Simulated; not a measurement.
C2H5InOS: molecular dynamics

C2H5InOS, computed with RKS revPBE-d4/def2-SVP.

The geometry comes from this level: PBE0-D4/def2-TZVP. Figures and captions count atoms from 1; the log counts them from 0 in places.

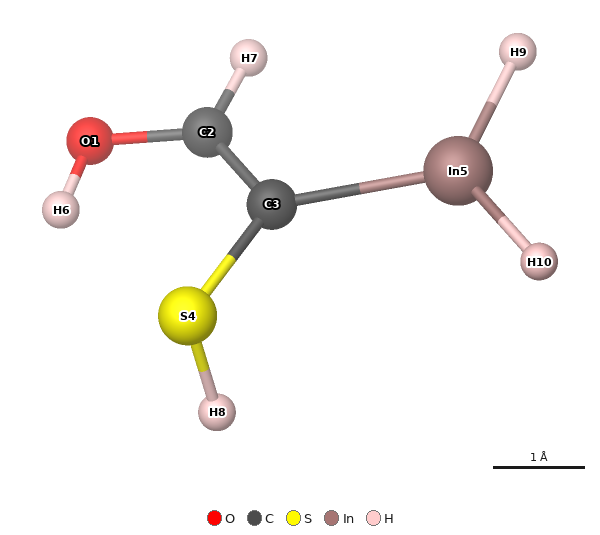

The starting structure (ball-and-stick view, seen at a tilt; atoms are numbered from 1 in the order of the input). Sticks mark near contacts.

**Input**
```yaml
crystal:
  periodic: [false, false, false]
  atoms:
    - {symbol: O, position_ang: [-0.155183, -1.182048, 2.050842]}
    - {symbol: C, position_ang: [-0.300345, -0.169504, 1.200030]}
    - {symbol: C, position_ang: [0.181455, -0.101040, -0.058492]}
    - {symbol: S, position_ang: [1.194985, -1.477267, -0.566871]}
    - {symbol: In, position_ang: [-0.139239, 1.645692, -1.222860]}
    - {symbol: H, position_ang: [0.366450, -1.861492, 1.579955]}
    - {symbol: H, position_ang: [-0.876297, 0.643086, 1.635487]}
    - {symbol: H, position_ang: [0.296198, -2.122892, -1.332128]}
    - {symbol: H, position_ang: [-1.069525, 2.890676, -0.472295]}
    - {symbol: H, position_ang: [0.501481, 1.734789, -2.813668]}
basis:
  gaussian: {orbitals: def2-SVP}
hamiltonian: {xc: {name: revPBE}, dispersion: d4}
md: {timestep: 1 fs, n_steps: 30, ensemble: nvt_langevin, temperature: 1500, initial_velocities: maxwell_boltzmann, friction: 0.01, seed: 826}
```

Launched with:
```bash
dft run in.yaml --threads 4 --pin off --events-out ev --progress --plain --max-ram 10444MiB
```

**The program's output**
```
Functional definition: revPBE
  name "revPBE"
  cite "Zhang & Yang, Phys. Rev. Lett. 80, 890 (1998) doi:10.1103/PhysRevLett.80.890"
  cite "Perdew, Burke & Ernzerhof, Phys. Rev. Lett. 77, 3865 (1996) doi:10.1103/PhysRevLett.77.3865"
  parameter kappa = 1.245
  parameter beta = 0.06672455060314922
  exchange = pbe_x(kappa = kappa, mu = beta*pi^2/3)
  correlation = pbe_c(beta = beta)
1270 factors; their error is unknown
mean field evaluation 1: about -20193.5540 eV, gradient 5.7e1 eV
mean field evaluation 2: about -20147.6908 eV, gradient 1.2e2 eV
mean field evaluation 4: about -20201.4145 eV, gradient 1.3e1 eV
mean field evaluation 8: about -20201.8225 eV, gradient 2.9e-1 eV
mean field evaluation 16: about -20201.7717 eV, gradient 4.1e-4 eV
mean field -20201.77167293 eV, -742.4014157276 hartree, gradient 3.3e-5 eV, S^2 0.000000; 0 other end points of the search recorded, 0 dependent functions left out
the calculation of the forces begins
reference -20201.77173164 eV, -742.4014178851 hartree; 31, 31 occupied and 80, 80 virtual orbitals, 1270 factors
md step     0: t =     0.00 fs  T =  1350.0 K  F+E_penalty+E_count = -20202.50051898 eV  E_kin = 1.745010 eV  (29 SCF iters)
these checks for a lower state are left out or cut short: starts, cluster_reference, orbital_swaps, neighbouring_geometries, increment
1270 factors; their error is unknown
mean field -20201.77421345 eV, -742.4015090898 hartree, gradient 1.1e-5 eV, S^2 0.000000; 0 other end points of the search recorded, 0 dependent functions left out
the calculation of the forces begins
reference -20201.77427164 eV, -742.4015112283 hartree; 31, 31 occupied and 80, 80 virtual orbitals, 1270 factors
md step     1: t =     1.00 fs  T =  1297.9 K  F+E_penalty+E_count = -20202.50129634 eV  E_kin = 1.677633 eV  (31 SCF iters, 5 dispersion substeps)
[... from here on the SCF iterations and repeated set-up lines of each step are left out, up to the last step ...]
md step     2: t =     2.00 fs  T =  1283.4 K  F+E_penalty+E_count = -20202.35757765 eV  E_kin = 1.658911 eV  (30 SCF iters, 5 dispersion substeps)
md step     3: t =     3.00 fs  T =  1197.9 K  F+E_penalty+E_count = -20202.18029824 eV  E_kin = 1.548341 eV  (33 SCF iters, 5 dispersion substeps)
md step     4: t =     4.00 fs  T =  1046.8 K  F+E_penalty+E_count = -20202.04877476 eV  E_kin = 1.353059 eV  (32 SCF iters, 5 dispersion substeps)
md step     5: t =     5.00 fs  T =  1034.1 K  F+E_penalty+E_count = -20201.99552547 eV  E_kin = 1.336685 eV  (32 SCF iters, 5 dispersion substeps)
md step     6: t =     6.00 fs  T =   990.7 K  F+E_penalty+E_count = -20201.98511828 eV  E_kin = 1.280611 eV  (33 SCF iters, 5 dispersion substeps)
md step     7: t =     7.00 fs  T =   914.4 K  F+E_penalty+E_count = -20201.96208308 eV  E_kin = 1.181998 eV  (32 SCF iters, 5 dispersion substeps)
md step     8: t =     8.00 fs  T =   894.4 K  F+E_penalty+E_count = -20201.88162649 eV  E_kin = 1.156132 eV  (32 SCF iters, 5 dispersion substeps)
md step     9: t =     9.00 fs  T =   850.1 K  F+E_penalty+E_count = -20201.75086490 eV  E_kin = 1.098795 eV  (33 SCF iters, 5 dispersion substeps)
md step    10: t =    10.00 fs  T =   733.7 K  F+E_penalty+E_count = -20201.66573207 eV  E_kin = 0.948359 eV  (33 SCF iters, 5 dispersion substeps)
md step    11: t =    11.00 fs  T =   757.3 K  F+E_penalty+E_count = -20201.69132562 eV  E_kin = 0.978864 eV  (32 SCF iters, 5 dispersion substeps)
md step    12: t =    12.00 fs  T =   828.7 K  F+E_penalty+E_count = -20201.74530326 eV  E_kin = 1.071157 eV  (32 SCF iters, 5 dispersion substeps)
md step    13: t =    13.00 fs  T =   932.0 K  F+E_penalty+E_count = -20201.73209959 eV  E_kin = 1.204656 eV  (33 SCF iters, 5 dispersion substeps)
md step    14: t =    14.00 fs  T =   902.4 K  F+E_penalty+E_count = -20201.62820372 eV  E_kin = 1.166419 eV  (32 SCF iters, 5 dispersion substeps)
md step    15: t =    15.00 fs  T =   756.0 K  F+E_penalty+E_count = -20201.46968390 eV  E_kin = 0.977206 eV  (32 SCF iters, 5 dispersion substeps)
md step    16: t =    16.00 fs  T =   695.5 K  F+E_penalty+E_count = -20201.34805988 eV  E_kin = 0.898991 eV  (32 SCF iters, 5 dispersion substeps)
md step    17: t =    17.00 fs  T =   611.3 K  F+E_penalty+E_count = -20201.31072460 eV  E_kin = 0.790186 eV  (32 SCF iters, 5 dispersion substeps)
md step    18: t =    18.00 fs  T =   665.1 K  F+E_penalty+E_count = -20201.35170339 eV  E_kin = 0.859660 eV  (32 SCF iters, 5 dispersion substeps)
md step    19: t =    19.00 fs  T =   664.7 K  F+E_penalty+E_count = -20201.44983238 eV  E_kin = 0.859202 eV  (32 SCF iters, 5 dispersion substeps)
md step    20: t =    20.00 fs  T =   760.4 K  F+E_penalty+E_count = -20201.55709215 eV  E_kin = 0.982895 eV  (32 SCF iters, 5 dispersion substeps)
md step    21: t =    21.00 fs  T =   716.8 K  F+E_penalty+E_count = -20201.58881439 eV  E_kin = 0.926592 eV  (32 SCF iters, 5 dispersion substeps)
md step    22: t =    22.00 fs  T =   668.1 K  F+E_penalty+E_count = -20201.55297026 eV  E_kin = 0.863600 eV  (32 SCF iters, 5 dispersion substeps)
md step    23: t =    23.00 fs  T =   655.4 K  F+E_penalty+E_count = -20201.51137951 eV  E_kin = 0.847152 eV  (32 SCF iters, 5 dispersion substeps)
md step    24: t =    24.00 fs  T =   642.5 K  F+E_penalty+E_count = -20201.54106239 eV  E_kin = 0.830437 eV  (31 SCF iters, 5 dispersion substeps)
md step    25: t =    25.00 fs  T =   725.8 K  F+E_penalty+E_count = -20201.61999973 eV  E_kin = 0.938147 eV  (30 SCF iters, 5 dispersion substeps)
md step    26: t =    26.00 fs  T =   769.6 K  F+E_penalty+E_count = -20201.67316964 eV  E_kin = 0.994835 eV  (33 SCF iters, 5 dispersion substeps)
md step    27: t =    27.00 fs  T =   868.7 K  F+E_penalty+E_count = -20201.69933958 eV  E_kin = 1.122827 eV  (33 SCF iters, 5 dispersion substeps)
md step    28: t =    28.00 fs  T =   931.2 K  F+E_penalty+E_count = -20201.71327535 eV  E_kin = 1.203695 eV  (32 SCF iters, 5 dispersion substeps)
md step    29: t =    29.00 fs  T =  1021.8 K  F+E_penalty+E_count = -20201.72823104 eV  E_kin = 1.320765 eV  (32 SCF iters, 5 dispersion substeps)
these checks for a lower state are left out or cut short: starts, cluster_reference, orbital_swaps, neighbouring_geometries, increment
1270 factors; their error is unknown
mean field -20201.04647170 eV, -742.3747650740 hartree, gradient 1.2e-5 eV, S^2 0.000000; 0 other end points of the search recorded, 0 dependent functions left out
the calculation of the forces begins
reference -20201.04652949 eV, -742.3747671978 hartree; 31, 31 occupied and 80, 80 virtual orbitals, 1270 factors
1270 factors; their error is unknown
mean field evaluation 256: about -20139.2239 eV, gradient 1.3e2 eV
mean field -20201.04647170 eV, -742.3747650740 hartree, gradient 1.3e-5 eV, S^2 0.000000; 1 other end points of the search recorded, 0 dependent functions left out
the calculation of the forces begins
reference -20201.04652949 eV, -742.3747671978 hartree; 31, 31 occupied and 80, 80 virtual orbitals, 1270 factors
md step    30: t =    30.00 fs  T =  1025.6 K  F+E_penalty+E_count = -20201.76953835 eV  E_kin = 1.325657 eV  (31 SCF iters, 5 dispersion substeps)
```

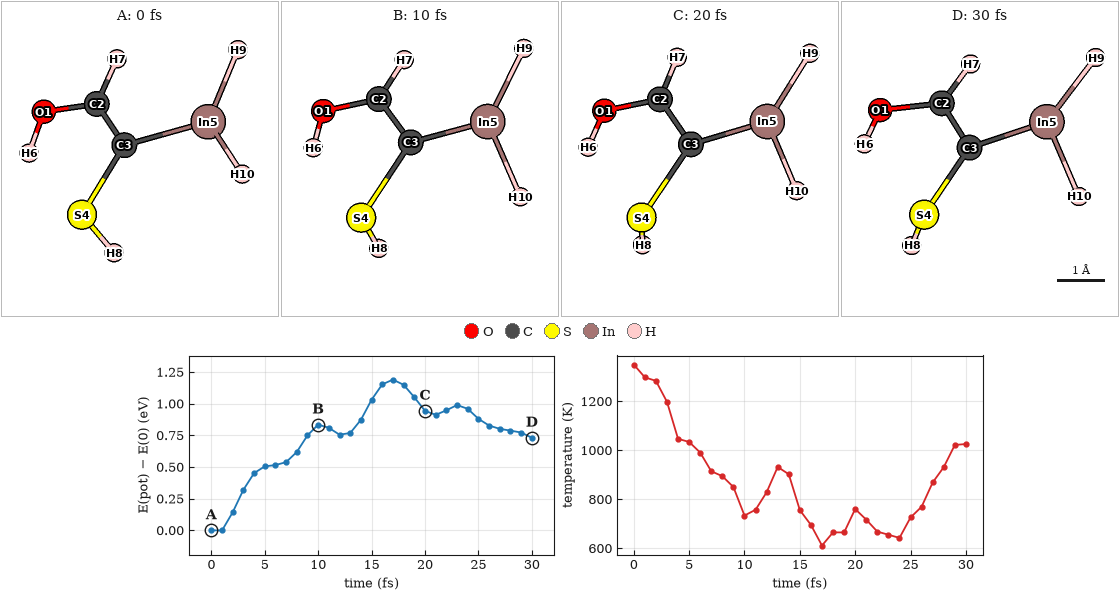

Frames of the molecular dynamics (ball-and-stick, seen at a tilt) above the curves, on which the letters mark them. The trajectory kept here has 31 frames over 30 fs. The temperature starts at 1350 K, ranges from 611 to 1350 K and averages 761 K over the second half. The potential energy ends 0.731 eV above its first value. After an unweighted best fit of the last frame on the first, the root-mean-square displacement is 0.38 Å, and H8 has moved furthest (0.67 Å).

```
Total energy: -20201.76959614 eV, -742.4013394070 hartree
Atom 0 at    -0.211202    -1.193024     1.969351 Å, force    -1.249258     0.767896     0.263189 eV/Å
Atom 1 at    -0.666953    -0.242565     1.086262 Å, force     1.813780    -1.436923    -0.065265 eV/Å
Atom 2 at    -0.090061    -0.176844    -0.154377 Å, force     0.424359     0.544896    -0.694664 eV/Å
Atom 3 at     1.246451    -1.365650    -0.601865 Å, force    -1.321051    -1.216346     0.366267 eV/Å
Atom 4 at    -0.032486     1.725840    -1.188383 Å, force    -0.288199    -0.687669    -1.941976 eV/Å
Atom 5 at     0.639180    -1.553301     1.573413 Å, force    -0.458625     0.288383    -0.120975 eV/Å
Atom 6 at    -1.477917     0.476853     1.317387 Å, force     0.168337    -0.463608     0.794712 eV/Å
Atom 7 at     0.480009    -2.631970    -0.604128 Å, force     0.856470     1.748428     0.012585 eV/Å
Atom 8 at    -0.973624     3.174239    -0.937417 Å, force     0.162166     0.040417     0.295988 eV/Å
Atom 9 at     0.636513     1.377212    -2.937789 Å, force    -0.107979     0.414526     1.090140 eV/Å
Dipole moment:    -0.042024    -0.002002     0.272379 e Å
```

**Trajectory as extended XYZ (Å, eV, eV/Å), 10 of the 31 frames kept, from step=0 to step=30**
```
10
Properties=species:S:1:pos:R:3:forces:R:3 step=0 time_fs=0.0 energy=-20202.50052 temperature=1350.0
O    -0.1552   -1.1820    2.0508   -0.3638   0.0161   0.8508
C    -0.3003   -0.1695    1.2000   -0.1957  -0.1270   0.6651
C     0.1815   -0.1010   -0.0585    0.1849   0.1978  -0.8779
S     1.1950   -1.4773   -0.5669    0.7468  -0.2120   0.1128
In   -0.1392    1.6457   -1.2229   -0.0011   0.1432  -0.1254
H     0.3664   -1.8615    1.5800    0.3947  -0.4704  -0.4088
H    -0.8763    0.6431    1.6355   -0.3379   0.4742   0.2534
H     0.2962   -2.1229   -1.3321   -0.3749  -0.2664  -0.3085
H    -1.0695    2.8907   -0.4723   -0.1658   0.2256   0.1266
H     0.5015    1.7348   -2.8137    0.1127   0.0188  -0.2882
10
Properties=species:S:1:pos:R:3:forces:R:3 step=3 time_fs=3.0 energy=-20202.18030 temperature=1197.9
O    -0.1721   -1.1862    2.0537    1.0176  -0.4537  -0.7230
C    -0.3443   -0.1481    1.2155   -0.5277  -0.2957   0.2991
C     0.1047   -0.0799   -0.0654    1.1685  -1.0011  -0.4212
S     1.2147   -1.4902   -0.5757   -1.9705  -0.4726  -0.8018
In   -0.1272    1.6474   -1.2179   -0.5490   1.0367  -0.7109
H     0.4936   -1.8243    1.5294   -1.2929   1.1633   0.7256
H    -0.9963    0.7040    1.5356    0.2635  -0.5995   0.5475
H     0.1811   -2.2429   -1.3288    1.4781   0.9652   1.0681
H    -1.1230    2.9958   -0.4586    0.4984  -0.5308  -0.3488
H     0.4594    1.5488   -2.8980   -0.0862   0.1883   0.3654
10
Properties=species:S:1:pos:R:3:forces:R:3 step=7 time_fs=7.0 energy=-20201.96208 temperature=914.4
O    -0.1824   -1.1934    2.0435   -0.0510   1.1146  -0.0746
C    -0.4027   -0.1273    1.2398   -0.2232  -0.7977  -1.1381
C     0.0209   -0.0651   -0.0741    1.4227  -1.6158   0.7262
S     1.2327   -1.5034   -0.5944   -1.2546   0.9446   0.3898
In   -0.1074    1.6557   -1.2108   -0.8635   1.1179  -1.5159
H     0.5144   -1.6708    1.5026   -0.1354  -0.3953   0.1546
H    -1.1253    0.6768    1.5031    0.2360  -0.4059   0.8337
H     0.2478   -2.2817   -1.1656    0.2535   0.1581   0.1479
H    -1.1576    3.0219   -0.4629    0.7462  -0.6361  -0.4749
H     0.3647    1.3014   -2.9823   -0.1308   0.5156   0.9513
10
Properties=species:S:1:pos:R:3:forces:R:3 step=10 time_fs=10.0 energy=-20201.66573 temperature=733.7
O    -0.1902   -1.1870    2.0306   -0.4362   1.2063   0.4831
C    -0.4396   -0.1212    1.2440    0.1978  -1.6600  -1.2130
C    -0.0333   -0.0611   -0.0720    1.5993  -1.5171   0.5427
S     1.2440   -1.5124   -0.6042    0.9773   3.2239   1.7208
In   -0.0930    1.6641   -1.2037   -0.8561   0.6107  -1.7928
H     0.5136   -1.5875    1.4789    0.6666  -1.1419  -0.1529
H    -1.1919    0.5793    1.5633   -0.4811   0.7032   0.8060
H     0.3364   -2.2900   -1.0255   -2.2226  -1.8680  -1.0294
H    -1.1422    2.9738   -0.5287    0.5588  -0.2188  -0.2592
H     0.3053    1.1666   -2.9584   -0.0039   0.6618   0.8946
10
Properties=species:S:1:pos:R:3:forces:R:3 step=13 time_fs=13.0 energy=-20201.73210 temperature=932.0
O    -0.2033   -1.1773    2.0103    1.4130  -0.2138  -0.3438
C    -0.4748   -0.1225    1.2348   -0.9762  -1.1604  -0.1558
C    -0.0739   -0.0694   -0.0777    1.5831  -0.9116   0.0976
S     1.2543   -1.5087   -0.6113   -1.2734   1.5470   0.9599
In   -0.0792    1.6726   -1.1983   -0.5033  -0.2174  -1.5544
H     0.5717   -1.5808    1.4321   -0.9558  -0.1458   0.9546
H    -1.2994    0.5143    1.6530    0.6709   0.0986  -0.2215
H     0.2846   -2.3992   -0.9315   -0.1618  -0.1795  -0.0890
H    -1.0590    2.9294   -0.6305   -0.0678   0.6774   0.2346
H     0.2702    1.1235   -2.8448    0.2713   0.5055   0.1179
10
Properties=species:S:1:pos:R:3:forces:R:3 step=17 time_fs=17.0 energy=-20201.31072 temperature=611.3
O    -0.2099   -1.1608    1.9699    0.5469  -1.2916   1.7961
C    -0.5380   -0.1475    1.2136   -0.8970  -0.2460  -0.5556
C    -0.1003   -0.0991   -0.0943    1.2059  -0.0698   0.0008
S     1.2684   -1.4896   -0.6149   -3.3598  -0.3394   0.6006
In   -0.0644    1.6884   -1.1913   -0.5464  -0.6190  -0.0725
H     0.5454   -1.6006    1.4809   -0.0743  -0.2083   0.0472
H    -1.3729    0.4478    1.7338    1.0846  -0.0552  -1.0339
H     0.2098   -2.5467   -0.8244    1.7655   1.6117   0.2581
H    -0.9983    2.9440   -0.7148   -0.4826   1.2823   0.5914
H     0.2403    1.1579   -2.7029    0.7572  -0.0647  -1.6321
10
Properties=species:S:1:pos:R:3:forces:R:3 step=20 time_fs=20.0 energy=-20201.55709 temperature=760.4
O    -0.2080   -1.1550    1.9436    0.2294  -2.3958   3.3931
C    -0.5823   -0.1763    1.2071    0.2684   0.0349  -2.4327
C    -0.1059   -0.1221   -0.1044    0.6767   0.3968   0.1713
S     1.2663   -1.4732   -0.6154   -2.0567   0.6683   0.8886
In   -0.0565    1.6992   -1.1891   -1.2641   0.0629   0.0314
H     0.5431   -1.6348    1.5179    0.2319  -0.0039  -0.4083
H    -1.4089    0.3750    1.7115    0.3646   0.5057  -0.6399
H     0.3339   -2.5152   -0.7230    0.5496   0.5510  -0.0463
H    -1.0685    3.0601   -0.7308    0.3615   0.0483   0.1536
H     0.2593    1.1931   -2.7468    0.6387   0.1318  -1.1107
10
Properties=species:S:1:pos:R:3:forces:R:3 step=23 time_fs=23.0 energy=-20201.51138 temperature=655.4
O    -0.2093   -1.1608    1.9353   -0.0028  -2.3653   3.4322
C    -0.6204   -0.2002    1.1927    0.9583   0.1869  -3.1146
C    -0.1041   -0.1406   -0.1137    0.2421   0.5344   0.2198
S     1.2577   -1.4506   -0.6142    0.5954   3.4528   0.9967
In   -0.0473    1.7076   -1.1889   -1.2740   0.0851  -1.0313
H     0.5539   -1.6453    1.5171   -0.0372   0.3408  -0.3268
H    -1.4502    0.3992    1.6293    0.4088   0.1492  -0.2815
H     0.4863   -2.4603   -0.6519   -1.9061  -2.2963  -0.2010
H    -1.1073    3.1622   -0.7435    0.7701  -0.6145  -0.0682
H     0.3554    1.2124   -2.8789    0.2456   0.5269   0.3746
10
Properties=species:S:1:pos:R:3:forces:R:3 step=27 time_fs=27.0 energy=-20201.69934 temperature=868.7
O    -0.2075   -1.1812    1.9500   -1.0681  -0.3001   1.7842
C    -0.6510   -0.2239    1.1403    1.0686  -0.2261  -1.4238
C    -0.0975   -0.1650   -0.1334    0.2702   0.4924  -0.2182
S     1.2517   -1.4078   -0.6085   -1.1616   0.1739   0.6366
In   -0.0374    1.7172   -1.1874   -0.8643  -0.1953  -1.8683
H     0.5965   -1.5997    1.5354   -0.1236   0.2703  -0.2729
H    -1.4848    0.4945    1.4594    1.0461  -0.9862   0.1123
H     0.4958   -2.5916   -0.6169    0.2315   0.7484  -0.0300
H    -1.0825    3.1904   -0.8360    0.6721  -0.5682   0.0456
H     0.5078    1.2773   -2.9990   -0.0709   0.5908   1.2343
10
Properties=species:S:1:pos:R:3:forces:R:3 step=30 time_fs=30.0 energy=-20201.76954 temperature=1025.6
O    -0.2112   -1.1930    1.9694   -1.2493   0.7679   0.2632
C    -0.6670   -0.2426    1.0863    1.8138  -1.4369  -0.0653
C    -0.0901   -0.1768   -0.1544    0.4244   0.5449  -0.6947
S     1.2465   -1.3657   -0.6019   -1.3211  -1.2163   0.3663
In   -0.0325    1.7258   -1.1884   -0.2882  -0.6877  -1.9420
H     0.6392   -1.5533    1.5734   -0.4586   0.2884  -0.1210
H    -1.4779    0.4769    1.3174    0.1683  -0.4636   0.7947
H     0.4800   -2.6320   -0.6041    0.8565   1.7484   0.0126
H    -0.9736    3.1742   -0.9374    0.1622   0.0404   0.2960
H     0.6365    1.3772   -2.9378   -0.1080   0.4145   1.0901
```

**Results in brief**

| quantity | value |
| --- | --- |
| outcome | finished |
| mean temperature over the second half | 761 K |
| trajectory | 30 steps, 30 fs |
| ensemble | nvt_langevin |
| temperature in the input | 1500 K |
| time step | 1 fs |
| potential energy (last step) | −20201.7696 eV |
| mean-field energy (last step) | −20201.0465 eV |
| dispersion energy (last step) | −0.7231 eV |
| SCF solution under orbital rotations (last step) | stable |
| largest force (length of the vector) (last step) | 2.315 eV/Å |
| dipole moment (last step) | 1.32 D |
| hardware | 4 threads of Intel Xeon @ 2.50GHz, 15 GiB of memory available, shared host |
| wall time | 42 s (CPU time 2.5 min) |
| peak memory | 0.49 GiB |

**Remarks**

So short a trajectory is not equilibrated. The logged temperature at the start can lie below the typed one, since it is counted over all degrees of freedom. The mean temperature stays far from the 1500 K of the thermostat over the second half: the run isn't equilibrated.
